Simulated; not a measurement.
# AlP (F-43m): C_P, q = −1, part 2 of 2

Aim: the structure, spin and electronic states of C_P in AlP (F-43m) with charge −1. The model is a cell of 64 host atoms with 1 P taken out and 1 C put in.

Plane-wave PAW DFT, PBE; relaxation and single points of a defect supercell at fixed charge in a uniform background.

So far: Starting point; Relaxing the atoms, PBE.

## (3) Single point

Level of this step: plane-wave PAW DFT, PBE; single point of a charged defect supercell on the structure relaxed with PBE.

This run also reports how far each state near the gap is spread.

The input, qm1.point/input.yaml:

```yaml
crystal:
  checkpoint: "../qm1.relax_smeared.run"
  host: checkpoint
total_charge: -1
basis:
  ecutwfc: 420
  xc_grid: 2
hamiltonian:
  xc: pbe
kpoints:
  mp_grid: { grid: [1, 1, 1] }
scf:
  occupations: { method: fermi_dirac, width: 0.01 }
  max_iter: 60
output:
  forces: true
  eigenvalues: true
  charged_corrections:
    epsilon: 8.12
    static_epsilon: 10.38
    defect_position: [0.375, 0.375, 0.375]
  eigenstates: { localisation: true }
  populations: true
  band_densities: [{ bands: [v1, v1] }, { bands: [c1, c1] }]
  write_density: true
  write_potential: true
  volumetric_format: npy
  elf: true
checkpoint:
  read: "../qm1.relax_smeared.run"
  write: "../qm1.point.run"
  compress: false
  write_wavefunctions: false
  write_every: 100000
```

Command:

```
$ dft run input.yaml --threads 4 --pin off --max-ram 7536MiB --backend cpu --events-out ev --progress --plain --runs-dir out
```

Numbers of over 12 decimals in the logs are rounded to 6 here.

Log:

```text
[...]
crystal.checkpoint: the structure is that of <dir>, a `relax` run, at its step 5: its result, under pbe at a charge of -1 e; 64 atoms read, 0 with a starting moment; crystal.structure_sha256 for this input is
[...]
Crystal: 64 atoms, lattice volume = 1336.253 Å³
Basis set: ecut = 420 eV, 26001 PW (Γ), exchange–correlation on 150×150×150 points (8 copies of the dense FFT grid, shifted against one another)
Bands: 192, of which v1, the nominal top of the filled ones, is band 128 counted from 1 (127 counted from 0)
Symmetry: 1 space group operations
[...]
k-points: 1
[...]
Stability of the state it starts from, as read at its close in the unpolarized treatment: not read negative (Ritz values of 1 − χ₀K, real part plus size of imaginary part, from 1.1 to 1.4, by its mixing steps under no symmetry)
[...]
SCF iter   1: F=—  HF=-40906.742145 eV  |F-HF|=—  |Δ(HF+E_count)|=         —  Δρ=9.57e-7  dr2=1.80e-8  ethr=2.23e-11  ⟨swp⟩=6.0  Hψ=456  notcnv=0
[...]
SCF iter   2: F=-40906.742145 eV  HF=-40906.742145 eV  |F-HF|=7.28e-9  |Δ(HF+E_count)|=   9.05e-9  Δρ=6.03e-7  dr2=6.93e-9  ethr=7.04e-12  ⟨swp⟩=8.0  Hψ=927  notcnv=0
SCF 1 converged in 2 iterations: F = -40906.742145 eV  dr2 = 6.93e-9
[...]
SCF converged after 2 iterations
Free energy (F): -40906.742145 eV
[...]
Internal energy: -40906.742145 eV  (E = F + TS)
E sigma→0 (E₀):  -40906.742145 eV
Fermi energy:    5.565181 eV
[...]
--- Forces (eV/Å), atoms counted from 1 ---
  atom   1  Al    -0.00002878     0.00000080    -0.00075161
  atom   2  Al    -0.00035673     0.00023249     0.00085618
  [... 2 atoms left out ...]
  atom   5  P     -0.00086851     0.00104117     0.00073276
  [... 2 atoms left out ...]
  atom   8  C      0.00003307     0.00033705     0.00049584
  [... 3 atoms left out ...]
  atom  12  Al    -0.00060441     0.00076165     0.00133888
  [... 1 atom left out ...]
  atom  14  P     -0.00133158     0.00052922     0.00093527
  atom  15  P     -0.00068555     0.00044390     0.00029045
  [... 3 atoms left out ...]
  atom  19  Al    -0.00017011     0.00039689    -0.00038015
  [... 1 atom left out ...]
  atom  21  P     -0.00053658    -0.00057828    -0.00076131
  [... 9 atoms left out ...]
  atom  31  P      0.00140570     0.00155613    -0.00095353
  [... 2 atoms left out ...]
  atom  34  Al     0.00055930     0.00085518     0.00058442
  [... 22 atoms left out ...]
  atom  57  Al    -0.00052210     0.00034973    -0.00071836
  [... 7 atoms left out ...]
  max |Σ_I F_I| component: 1.10e-5 eV/Å
--- Charged-cell corrections in eV (Makov–Payne, q = -1.000 e, ε = 8.120 of the electrons, 10.380 with the ions) ---
[...]
E_corr1          = +0.228406  (monopole, q²α_M/2εL)
  F Makov-Payne    = n/a  (the rows are of the electrons' constant alone; dft place-levels tells what screens the charge)
[...]
--- Band table (eV) ---
[...]
--- Löwdin populations: 64 sites ---
  site symbol       q [e]
     0     Al      2.5982
     1     Al      2.6078
  [... 2 atoms left out ...]
     4      P      5.3660
  [... 2 atoms left out ...]
     7      C      5.1037
  [... 3 atoms left out ...]
    11     Al      2.4645
  [... 1 atom left out ...]
    13      P      5.3660
    14      P      5.3660
  [... 3 atoms left out ...]
    18     Al      2.4645
  [... 1 atom left out ...]
    20      P      5.3660
  [... 9 atoms left out ...]
    30      P      5.3660
  [... 2 atoms left out ...]
    33     Al      2.4646
  [... 22 atoms left out ...]
    56     Al      2.4646
  [... 7 atoms left out ...]
  spilling = 0.007222 (of n_electrons = 256.000000)
--- Band densities, each state counted as filled ---
  window                                       electrons  max residual (eV)  cut levels
  bands: [v1, v1]                               2.000000             1.7e-9           1
  bands: [c1, c1]                               2.000000             2.8e-5           1
```

It took 4.1 s on 4 threads of Intel Xeon Platinum 8559C (Emerald Rapids), shared host; peak memory 1.2 GiB; 13 s of CPU time.

From eigenstates.tsv, first k-point; energies on the run's zero. The participation number counts the atoms that a state is spread over, of 64; bands count from 0.

```
spin  band  energy (eV)  occupation  participation  largest share on  share
both   122        4.115        2.00           24.5               P23   0.10
both   123        4.137        2.00           28.5               P46   0.07
both   124        4.137        2.00           28.5               P15   0.06
both   125        4.796        2.00           48.5                P5   0.03
both   126        4.796        2.00           48.5               P21   0.03
both   127        4.796        2.00           48.5                P7   0.03
both   128        6.330        0.00           58.8              Al12   0.02
both   129        6.331        0.00           58.8              Al12   0.02
both   130        6.421        0.00           58.9               Al9   0.02
both   131        7.235        0.00           60.4              Al36   0.03
both   132        7.235        0.00           61.7               Al9   0.02
```

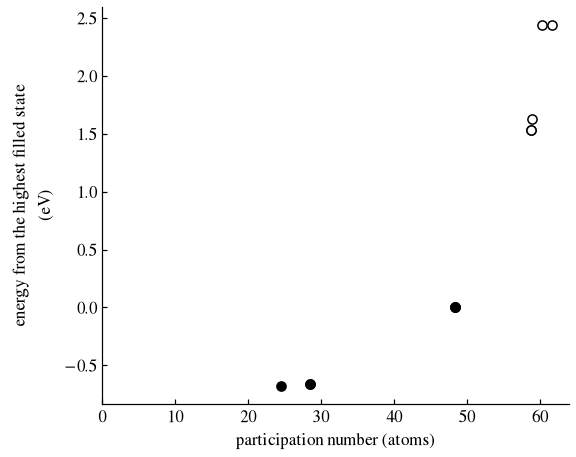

States next to the filling edge at the first k-point: energy against spread. Filled marks are occupied, open marks empty.

Under PBE at the zone centre alone, the highest filled state is spread over 48 of 64 atoms, and the lowest empty one, 1.53 eV above it, is spread over 59 of 64 atoms.

Valence electrons by atom (Löwdin), nearest atoms first, with the excess over far atoms of the same element, which can also hold differences between inequivalent host sites (the log counts sites from 0):

```
atom  distance from the centre (Å)  electrons  excess
  C8                          0.01      5.104       -
Al12                          2.02      2.465  -0.135
Al57                          2.02      2.465  -0.135
Al19                          2.02      2.465  -0.135
Al34                          2.03      2.465  -0.135
 P14                          3.81      5.366   0.002
 P15                          3.81      5.366   0.002
  P5                          3.81      5.366   0.002
```

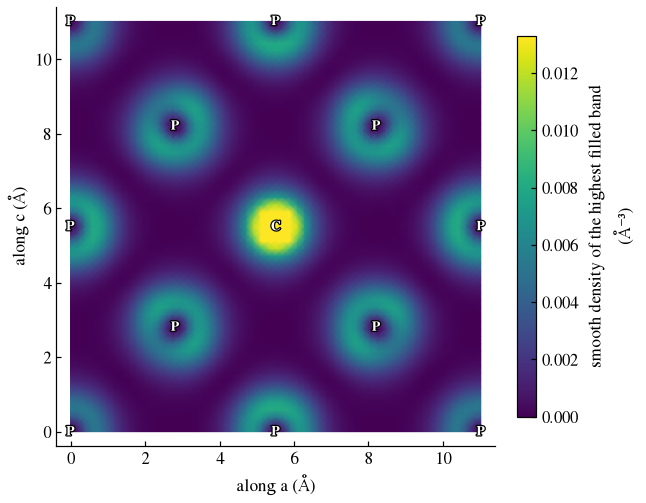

Smooth density of the highest filled band in the ac plane at fractional y = 0.375, through the centre, with atoms of P and C within 0.45 Å of it.

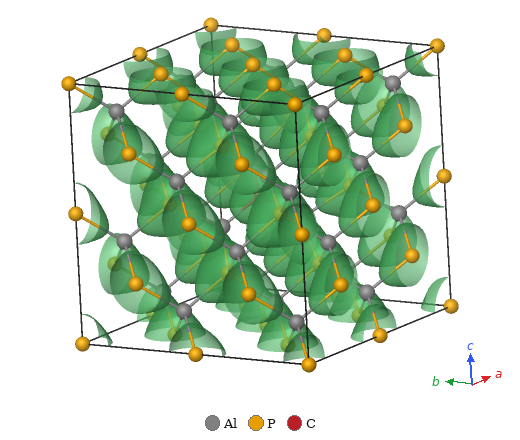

Surface of smooth density of the highest filled band = 0.0024 Å⁻³, which holds about 70 % of the integral of its size. Bonds to atoms that aren't drawn are left out.

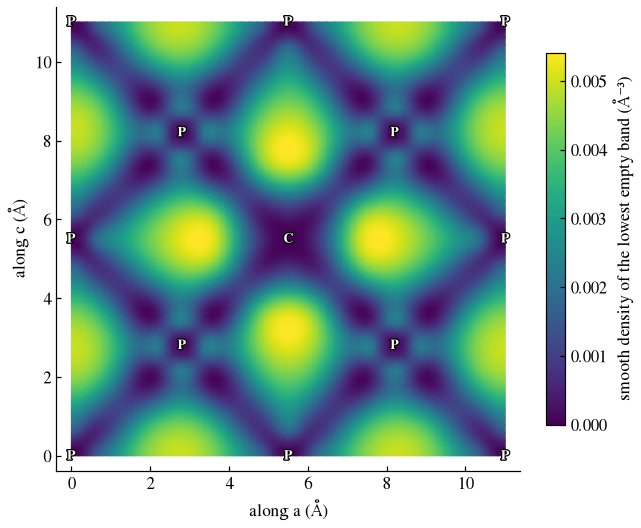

Smooth density of the lowest empty band in the ac plane at fractional y = 0.375, through the centre, with atoms of P and C within 0.45 Å of it.

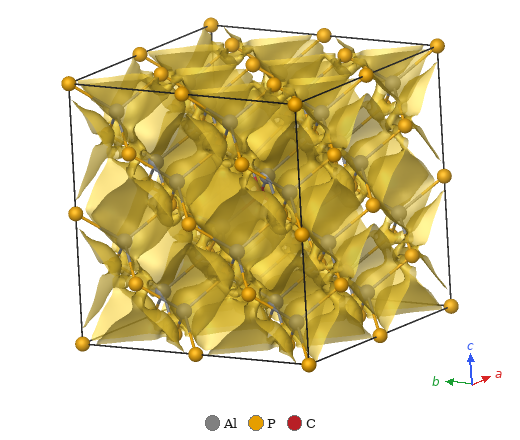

Surface of smooth density of the lowest empty band = 0.0019 Å⁻³, which holds about 70 % of the integral of its size. Bonds to atoms that aren't drawn are left out.

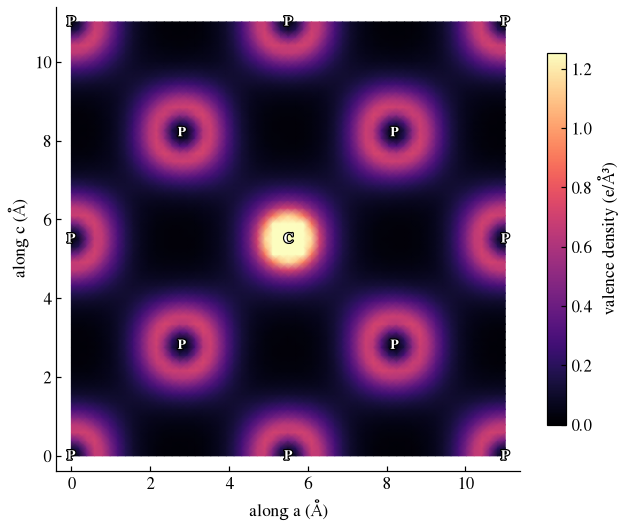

Valence density in the ac plane at fractional y = 0.375, through the centre, with atoms of P and C within 0.45 Å of it. It is the smooth field of the valence electrons, not physical close to the nuclei.

From the caveats of place-levels on the PBE run of this state at the zone centre alone, each cut to its opening words:

- charge −1: it parts from the run at its places by a charge that spreads by about 4.6 Å along one vector (1.9 Å or more is wide), by its potential at epsilon 8.12, taken [...]
- charge −1: its only k-point is the zone centre, where a defect's energies can be off by tenths of an eV or more

## (4) Summary of results

- charge: −1
- total moment: none, the run has no spin polarisation
- energy gained in the first finished relaxation of this state as set up: 3.31 eV, from the randomly displaced start
- largest displacement from the ideal sites: 0.36 Å
- neighbours of C8: Al 2.02, Al 2.02, Al 2.02, Al 2.02, P 3.82, P 3.82, P 3.82, P 3.82, P 3.82, P 3.82, P 3.82, P 3.82, P 3.82, P 3.82 Å
- move of C8 off its site: 0.00 Å
- highest filled state at the first k-point: spread over 48 of 64 atoms
- lowest empty state at the first k-point: 1.53 eV above it, spread over 59 of 64 atoms

**Reading.** At charge −1 the cell relaxes by 3.31 eV from its start (a figure that depends in part on that start) in its first finished relaxation; after the last one (PBE) atoms stand up to 0.36 Å from the ideal sites; at the first k-point the highest filled state is spread over 48 of 64 atoms and the lowest empty one lies 1.53 eV above it. place-levels (PBE) holds charge −1 at 0 μB. The energy fell by 3.315 eV from the randomly displaced start; against the sites as typed, Al12 ends farthest off, by 0.36 Å, once the mean shift is taken out. Against a neutral run at the same places, place-levels reads the difference in charge as wide (4.61 Å where it is widest against the cell, wide from 1.91 Å); the carrier so read can be that of either run. Limits: sampling at the zone centre alone can move energies of charged and open-shell states by tenths of an eV or more in cells of this size; PBE makes the gap too small and tends to spread out bound carriers.

[Logs are printed without paths, hosts, clocks, repeated set-up lines and the standing remarks that a program may print on its own settings, such as how far it seeks lower states.]

[Hosts, paths, dates, database ids (printed as entryN), source tags and the programs' standing remarks are cut or masked in the printed files.]

[A defect's name tells the site on which it was built; relaxed atoms can leave that site.]

[For some hosts the program warned that the k-mesh of the response run may be too coarse for force constants and the static dielectric constant; such warnings are not shown here.]
